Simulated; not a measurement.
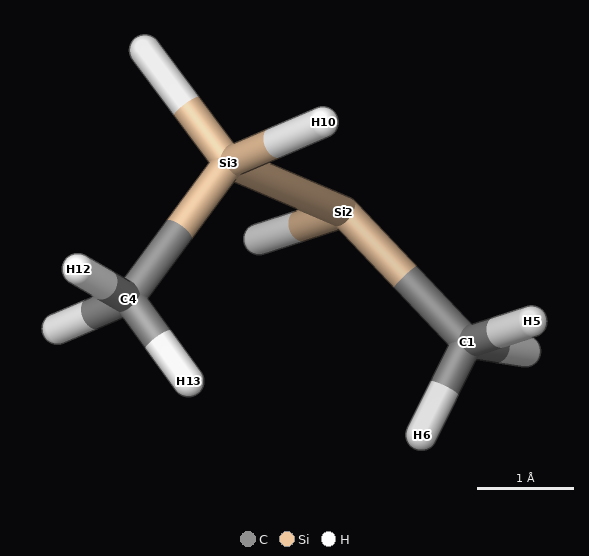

Fig. 1: The structure as given in the input (stick view, seen at a tilt; atoms are numbered from 1 in the order of the input). Bond lengths as drawn: C–H 1.09 Å, C–Si 1.88 Å, H–Si 1.49 Å and Si–Si 2.33 Å.

# Molecular dynamics, with input and output: C2H9Si2 (part 1 of 2)

C2H9Si2, multiplicity 2, SMILES C[SiH][SiH2]C, computed with UKS BLYP-d4/def2-SVP.

The geometry comes from this level: PBE0-D4/def2-TZVP. Figures and captions count atoms from 1; the log counts them from 0 in places.

What the program printed
```
Functional definition: BLYP
  name "BLYP"
  cite "Becke, Phys. Rev. A 38, 3098 (1988) doi:10.1103/PhysRevA.38.3098"
  cite "Lee, Yang & Parr, Phys. Rev. B 37, 785 (1988) doi:10.1103/PhysRevB.37.785"
  parameter beta = 0.0042
  parameter a = 0.04918
  parameter b = 0.132
  parameter c = 0.2533
  parameter d = 0.349
  exchange = b88_x(beta = beta)
  correlation = lyp_c(a = a, b = b, c = c, d = d)
1230 factors; their error is unknown
mean field evaluation 1: about -17952.0015 eV, gradient 5.3e1 eV
mean field evaluation 2: about -17925.2324 eV, gradient 8.0e1 eV
mean field evaluation 4: about -17966.3833 eV, gradient 3.8e0 eV
mean field evaluation 8: about -17966.4119 eV, gradient 1.6e-1 eV
mean field evaluation 16: about -17966.4120 eV, gradient 2.4e-5 eV
mean field -17966.41203452 eV, -660.2534641971 hartree, gradient 2.4e-5 eV, S^2 0.751985; 0 other end points of the search recorded, 0 dependent functions left out
the calculation of the forces begins
reference -17966.41240556 eV, -660.2534778325 hartree; 25, 24 occupied and 84, 85 virtual orbitals, 1230 factors
md step     0: t =     0.00 fs  T =  1500.0 K  F+E_penalty+E_count = -17967.00734347 eV  E_kin = 2.132790 eV  conserved = -17964.87455349 eV  (29 SCF iters)
these checks for a lower state are left out or cut short: starts, cluster_reference, orbital_swaps, neighbouring_geometries, increment
1230 factors; their error is unknown
mean field -17966.36775935 eV, -660.2518371146 hartree, gradient 2.0e-5 eV, S^2 0.751970; 0 other end points of the search recorded, 0 dependent functions left out
[... from here on the field's lines of each further geometry are left out, up to the last ...]
md step     1: t =     0.50 fs  T =  1468.3 K  F+E_penalty+E_count = -17966.96129143 eV  E_kin = 2.087726 eV  conserved = -17964.87356562 eV  (30 SCF iters, 3 dispersion substeps)
md step     2: t =     1.00 fs  T =  1380.1 K  F+E_penalty+E_count = -17966.83348742 eV  E_kin = 1.962257 eV  conserved = -17964.87123304 eV  (30 SCF iters, 3 dispersion substeps)
md step     3: t =     1.50 fs  T =  1259.7 K  F+E_penalty+E_count = -17966.65962375 eV  E_kin = 1.791126 eV  conserved = -17964.86851145 eV  (30 SCF iters, 3 dispersion substeps)
md step     4: t =     2.00 fs  T =  1135.7 K  F+E_penalty+E_count = -17966.48132063 eV  E_kin = 1.614801 eV  conserved = -17964.86655581 eV  (31 SCF iters, 3 dispersion substeps)
md step     5: t =     2.50 fs  T =  1028.8 K  F+E_penalty+E_count = -17966.32881004 eV  E_kin = 1.462845 eV  conserved = -17964.86604070 eV  (31 SCF iters, 3 dispersion substeps)
md step     6: t =     3.00 fs  T =   945.4 K  F+E_penalty+E_count = -17966.21081337 eV  E_kin = 1.344235 eV  conserved = -17964.86671131 eV  (31 SCF iters, 3 dispersion substeps)
md step     7: t =     3.50 fs  T =   879.4 K  F+E_penalty+E_count = -17966.11789310 eV  E_kin = 1.250411 eV  conserved = -17964.86769224 eV  (31 SCF iters, 3 dispersion substeps)
md step     8: t =     4.00 fs  T =   820.9 K  F+E_penalty+E_count = -17966.03505805 eV  E_kin = 1.167140 eV  conserved = -17964.86822574 eV  (31 SCF iters, 3 dispersion substeps)
md step     9: t =     4.50 fs  T =   763.5 K  F+E_penalty+E_count = -17965.95320881 eV  E_kin = 1.085527 eV  conserved = -17964.86810453 eV  (30 SCF iters, 3 dispersion substeps)
md step    10: t =     5.00 fs  T =   707.4 K  F+E_penalty+E_count = -17965.87284087 eV  E_kin = 1.005816 eV  conserved = -17964.86758113 eV  (31 SCF iters, 3 dispersion substeps)
md step    11: t =     5.50 fs  T =   657.2 K  F+E_penalty+E_count = -17965.80081916 eV  E_kin = 0.934471 eV  conserved = -17964.86705324 eV  (32 SCF iters, 3 dispersion substeps)
md step    12: t =     6.00 fs  T =   618.0 K  F+E_penalty+E_count = -17965.74464516 eV  E_kin = 0.878696 eV  conserved = -17964.86681919 eV  (32 SCF iters, 3 dispersion substeps)
md step    13: t =     6.50 fs  T =   592.2 K  F+E_penalty+E_count = -17965.70797644 eV  E_kin = 0.842056 eV  conserved = -17964.86697283 eV  (32 SCF iters, 3 dispersion substeps)
md step    14: t =     7.00 fs  T =   578.9 K  F+E_penalty+E_count = -17965.68922677 eV  E_kin = 0.823105 eV  conserved = -17964.86737548 eV  (32 SCF iters, 3 dispersion substeps)
md step    15: t =     7.50 fs  T =   575.0 K  F+E_penalty+E_count = -17965.68371571 eV  E_kin = 0.817504 eV  conserved = -17964.86768849 eV  (32 SCF iters, 3 dispersion substeps)
md step    16: t =     8.00 fs  T =   578.8 K  F+E_penalty+E_count = -17965.68871427 eV  E_kin = 0.822916 eV  conserved = -17964.86752407 eV  (32 SCF iters, 3 dispersion substeps)
md step    17: t =     8.50 fs  T =   593.6 K  F+E_penalty+E_count = -17965.70885241 eV  E_kin = 0.844084 eV  conserved = -17964.86677288 eV  (32 SCF iters, 3 dispersion substeps)
md step    18: t =     9.00 fs  T =   628.3 K  F+E_penalty+E_count = -17965.75695796 eV  E_kin = 0.893330 eV  conserved = -17964.86594894 eV  (32 SCF iters, 3 dispersion substeps)
md step    19: t =     9.50 fs  T =   691.0 K  F+E_penalty+E_count = -17965.84580608 eV  E_kin = 0.982442 eV  conserved = -17964.86605446 eV  (32 SCF iters, 3 dispersion substeps)
the calculation of the forces begins
reference -17965.39688019 eV, -660.2161579635 hartree; 25, 24 occupied and 84, 85 virtual orbitals, 1230 factors
1230 factors; their error is unknown
mean field evaluation 192: about -17965.3965 eV, gradient 2.2e-2 eV
mean field -17965.39650509 eV, -660.2161441789 hartree, gradient 2.2e-5 eV, S^2 0.751761; 1 other end points of the search recorded, 0 dependent functions left out
the calculation of the forces begins
reference -17965.39688019 eV, -660.2161579635 hartree; 25, 24 occupied and 84, 85 virtual orbitals, 1230 factors
md step    20: t =    10.00 fs  T =   779.9 K  F+E_penalty+E_count = -17965.97350303 eV  E_kin = 1.108912 eV  conserved = -17964.86772230 eV  (32 SCF iters, 3 dispersion substeps)
```

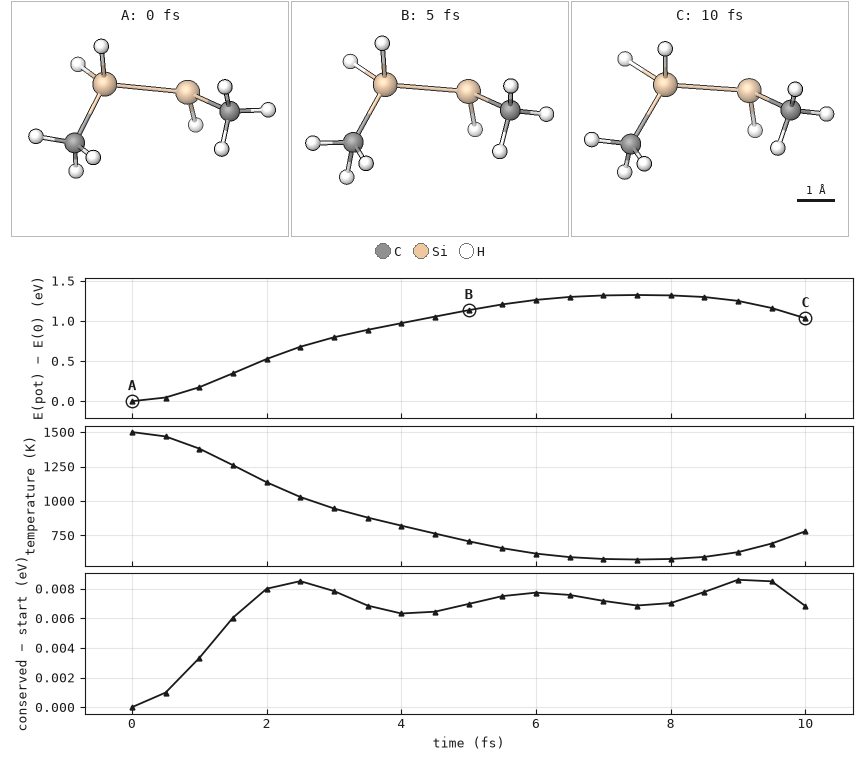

Fig. 2: Frames of the molecular dynamics (ball-and-stick, seen at a tilt) above the curves, on which the letters mark them. The trajectory kept here has 21 frames over 10 fs. The temperature starts at 1500 K, ranges from 575 to 1500 K and averages 636 K over the second half. The potential energy ends 1.034 eV above its first value. The conserved quantity stays within 0.0086 eV. After an unweighted best fit of the last frame on the first, the root-mean-square displacement is 0.22 Å, and H5 has moved furthest (0.37 Å).

```
Total energy: -17965.97387813 eV, -660.2373622470 hartree
Atom 0 at    -2.183168     0.445563     0.842771 Å, force    -0.810358    -2.073727     0.175014 eV/Å
Atom 1 at    -1.068820    -1.148115     0.489211 Å, force     0.347902     0.448806     0.618728 eV/Å
Atom 2 at     1.212576    -0.599085     0.317088 Å, force     1.722009     0.255507    -0.482382 eV/Å
Atom 3 at     1.797274     0.596134    -1.125066 Å, force     1.102264     0.573858     2.572992 eV/Å
Atom 4 at    -2.110652     1.153307     1.739524 Å, force     0.138587    -0.787753    -1.220271 eV/Å
Atom 5 at    -2.079424     0.790924    -0.184355 Å, force     0.104333     1.388940    -0.346277 eV/Å
Atom 6 at    -3.188292    -0.100952     0.753430 Å, force     0.524790     0.871855     0.645202 eV/Å
Atom 7 at    -1.534743    -1.710231    -0.818038 Å, force    -0.292195    -0.027310    -0.139460 eV/Å
Atom 8 at     2.378744    -1.639207     0.368786 Å, force    -0.988815     0.052138    -0.194798 eV/Å
Atom 9 at     1.511821     0.083526     1.599708 Å, force    -0.110777     0.406327     0.365300 eV/Å
Atom 10 at     1.743456     0.267781    -2.088504 Å, force    -0.812600    -1.953068    -3.376920 eV/Å
Atom 11 at     2.875004     0.878340    -1.146618 Å, force     0.276072    -0.413761     0.926754 eV/Å
Atom 12 at     1.375150     1.574447    -1.210062 Å, force    -1.201211     1.258187     0.456118 eV/Å
Dipole moment:    -0.255734     0.147654    -0.105910 e Å
```

Trajectory as extended XYZ (Å, eV, eV/Å), 21 frames, from step=0 to step=20
```
13
Properties=species:S:1:pos:R:3:forces:R:3 step=0 time_fs=0.0 energy=-17967.00734 temperature=1500.0
C    -2.1683    0.3754    0.7733    0.0965  -0.0996  -0.0103
Si   -1.0330   -1.0936    0.4614    0.1335  -0.3351   0.1519
Si    1.2364   -0.5859    0.3380   -0.0792  -0.1595   0.1929
C     1.7006    0.5570   -1.0822   -0.0415  -0.0535   0.0630
H    -1.8413    0.9376    1.6503    0.1534   0.2976   0.4388
H    -2.1718    1.0539   -0.0852   -0.0161   0.3602  -0.4357
H    -3.1948    0.0433    0.9431   -0.5304  -0.1509   0.0833
H    -1.5162   -1.8810   -0.7130   -0.0787  -0.1286  -0.2133
H     1.9903   -1.8660    0.2197    0.1336  -0.2088  -0.0219
H     1.6277    0.0497    1.6297    0.0672   0.1060   0.2118
H     1.4411    0.1059   -2.0422   -0.1258  -0.2165  -0.4883
H     2.7750    0.7581   -1.0766    0.5474   0.1069  -0.0036
H     1.1747    1.5108   -1.0012   -0.2600   0.4816   0.0315
13
Properties=species:S:1:pos:R:3:forces:R:3 step=1 time_fs=0.5 energy=-17966.96129 temperature=1468.3
C    -2.1694    0.3816    0.7809    0.5542  -0.5253  -0.9333
Si   -1.0348   -1.0960    0.4629    0.0752  -0.3831   0.0428
Si    1.2346   -0.5871    0.3360    0.0323   0.1524   0.5362
C     1.7051    0.5566   -1.0792   -0.3824   0.0327  -0.8806
H    -1.8616    0.9324    1.6431    0.3915   0.7815   1.0459
H    -2.1718    1.0245   -0.1049    0.0426   0.4570  -0.3502
H    -3.1739    0.0372    0.9195   -1.2631  -0.3906   0.2480
H    -1.5188   -1.8806   -0.7291   -0.0297  -0.0022  -0.0480
H     2.0112   -1.8451    0.2294    0.1716  -0.3484  -0.0435
H     1.6308    0.0595    1.6497   -0.0596  -0.0443  -0.1398
H     1.4631    0.1120   -2.0794   -0.0325   0.0783   0.3493
H     2.7729    0.7747   -1.0967    0.7092   0.0469   0.1215
H     1.1923    1.5307   -1.0192   -0.2094   0.1450   0.0516
13
Properties=species:S:1:pos:R:3:forces:R:3 step=2 time_fs=1.0 energy=-17966.83349 temperature=1380.1
C    -2.1704    0.3878    0.7882    0.9533  -0.8976  -1.8791
Si   -1.0365   -1.0984    0.4644    0.0240  -0.4261  -0.0589
Si    1.2327   -0.5884    0.3340    0.1379   0.4207   0.8334
C     1.7096    0.5562   -1.0764   -0.5870   0.2335  -1.7086
H    -1.8809    0.9290    1.6385    0.6001   1.2508   1.6344
H    -2.1718    0.9962   -0.1255    0.1023   0.5100  -0.1872
H    -3.1560    0.0302    0.8965   -1.9119  -0.6233   0.3745
H    -1.5215   -1.8802   -0.7453    0.0158   0.1173   0.1125
H     2.0326   -1.8251    0.2391    0.2011  -0.4654  -0.0611
H     1.6337    0.0693    1.6695   -0.1718  -0.1743  -0.4467
H     1.4850    0.1182   -2.1158    0.0059   0.2909   1.0631
H     2.7725    0.7914   -1.1165    0.7899  -0.0281   0.2404
H     1.2094    1.5509   -1.0371   -0.1594  -0.2083   0.0833
13
Properties=species:S:1:pos:R:3:forces:R:3 step=3 time_fs=1.5 energy=-17966.65962 temperature=1259.7
C    -2.1713    0.3938    0.7952    1.2209  -1.2080  -2.7146
Si   -1.0383   -1.1009    0.4660   -0.0184  -0.4612  -0.1486
Si    1.2309   -0.5896    0.3320    0.2420   0.6385   1.0798
C     1.7139    0.5558   -1.0739   -0.6472   0.5176  -2.3996
H    -1.8988    0.9286    1.6377    0.7405   1.6309   2.0932
H    -2.1715    0.9691   -0.1465    0.1589   0.5362   0.0377
H    -3.1427    0.0217    0.8744   -2.3618  -0.7990   0.4576
H    -1.5241   -1.8795   -0.7613    0.0558   0.2257   0.2621
H     2.0545   -1.8062    0.2486    0.2166  -0.5537  -0.0750
H     1.6362    0.0786    1.6882   -0.2681  -0.2821  -0.7048
H     1.5069    0.1252   -2.1496   -0.0020   0.4232   1.6282
H     2.7740    0.8080   -1.1358    0.7846  -0.1201   0.3566
H     1.2261    1.5707   -1.0547   -0.1217  -0.5480   0.1272
13
Properties=species:S:1:pos:R:3:forces:R:3 step=4 time_fs=2.0 energy=-17966.48132 temperature=1135.7
C    -2.1718    0.3995    0.8016    1.3022  -1.4461  -3.3082
Si   -1.0400   -1.1034    0.4675   -0.0515  -0.4867  -0.2236
Si    1.2291   -0.5908    0.3302    0.3499   0.8036   1.2753
C     1.7180    0.5556   -1.0718   -0.5785   0.8460  -2.9574
H    -1.9149    0.9320    1.6419    0.7822   1.8466   2.3086
H    -2.1708    0.9433   -0.1675    0.2088   0.5524   0.2996
H    -3.1351    0.0112    0.8534   -2.5230  -0.8688   0.5057
H    -1.5266   -1.8783   -0.7766    0.0892   0.3205   0.3967
H     2.0769   -1.7885    0.2579    0.2135  -0.6095  -0.0854
H     1.6381    0.0872    1.7052   -0.3485  -0.3678  -0.9145
H     1.5288    0.1332   -2.1795   -0.0436   0.4878   2.0486
H     2.7774    0.8243   -1.1542    0.7026  -0.2277   0.4730
H     1.2425    1.5892   -1.0721   -0.1033  -0.8503   0.1816
13
Properties=species:S:1:pos:R:3:forces:R:3 step=5 time_fs=2.5 energy=-17966.32881 temperature=1028.8
C    -2.1721    0.4050    0.8074    1.1832  -1.6046  -3.5799
Si   -1.0418   -1.1060    0.4690   -0.0758  -0.5019  -0.2825
Si    1.2274   -0.5919    0.3285    0.4666   0.9178   1.4224
C     1.7221    0.5555   -1.0704   -0.4102   1.1820  -3.3953
H    -1.9291    0.9400    1.6517    0.7173   1.8508   2.2102
H    -2.1696    0.9189   -0.1877    0.2491   0.5716   0.5710
H    -3.1335   -0.0013    0.8337   -2.3702  -0.8050   0.5377
H    -1.5289   -1.8764   -0.7909    0.1155   0.4000   0.5133
H     2.0998   -1.7724    0.2671    0.1884  -0.6317  -0.0931
H     1.6391    0.0950    1.7200   -0.4138  -0.4330  -1.0786
H     1.5507    0.1424   -2.2045   -0.1071   0.4996   2.3409
H     2.7825    0.8400   -1.1714    0.5638  -0.3462   0.5908
H     1.2587    1.6056   -1.0890   -0.1066  -1.0993   0.2431
13
Properties=species:S:1:pos:R:3:forces:R:3 step=6 time_fs=3.0 energy=-17966.21081 temperature=945.4
C    -2.1722    0.4101    0.8124    0.8963  -1.6874  -3.5317
Si   -1.0436   -1.1086    0.4705   -0.0924  -0.5061  -0.3247
Si    1.2257   -0.5929    0.3269    0.5950   0.9863   1.5253
C     1.7261    0.5557   -1.0697   -0.1777   1.4948  -3.7262
H    -1.9416    0.9523    1.6668    0.5664   1.6460   1.8054
H    -2.1678    0.8957   -0.2065    0.2778   0.6009   0.8279
H    -3.1375   -0.0158    0.8152   -1.9532  -0.6136   0.5731
H    -1.5309   -1.8735   -0.8041    0.1345   0.4636   0.6105
H     2.1232   -1.7577    0.2760    0.1400  -0.6219  -0.0990
H     1.6392    0.1017    1.7322   -0.4655  -0.4798  -1.2017
H     1.5722    0.1527   -2.2239   -0.1834   0.4717   2.5244
H     2.7889    0.8550   -1.1873    0.3935  -0.4688   0.7088
H     1.2746    1.6194   -1.1053   -0.1313  -1.2858   0.3079
13
Properties=species:S:1:pos:R:3:forces:R:3 step=7 time_fs=3.5 energy=-17966.11789 temperature=879.4
C    -2.1721    0.4149    0.8168    0.5040  -1.7117  -3.2381
Si   -1.0453   -1.1112    0.4720   -0.1024  -0.4993  -0.3503
Si    1.2240   -0.5939    0.3254    0.7361   1.0166   1.5888
C     1.7300    0.5561   -1.0697    0.0856   1.7613  -3.9586
H    -1.9528    0.9686    1.6862    0.3693   1.2826   1.1763
H    -2.1654    0.8741   -0.2234    0.2944   0.6427   1.0526
H    -3.1463   -0.0317    0.7981   -1.3723  -0.3298   0.6227
H    -1.5326   -1.8694   -0.8158    0.1463   0.5113   0.6873
H     2.1469   -1.7446    0.2846    0.0690  -0.5841  -0.1040
H     1.6381    0.1072    1.7416   -0.5050  -0.5106  -1.2886
H     1.5933    0.1642   -2.2373   -0.2662   0.4138   2.6155
H     2.7963    0.8688   -1.2014    0.2163  -0.5873   0.8240
H     1.2902    1.6301   -1.1209   -0.1751  -1.4054   0.3725
```

The run behind this (13 atoms in its input) took 50 s of wall time on 2 threads of AMD EPYC 7R13. Command: `dft run in.yaml --threads 2 --pin off --events-out ev --progress --plain --max-ram 32768MiB --backend cpu`. The host was shared, so the time is rough. The program was a development build.
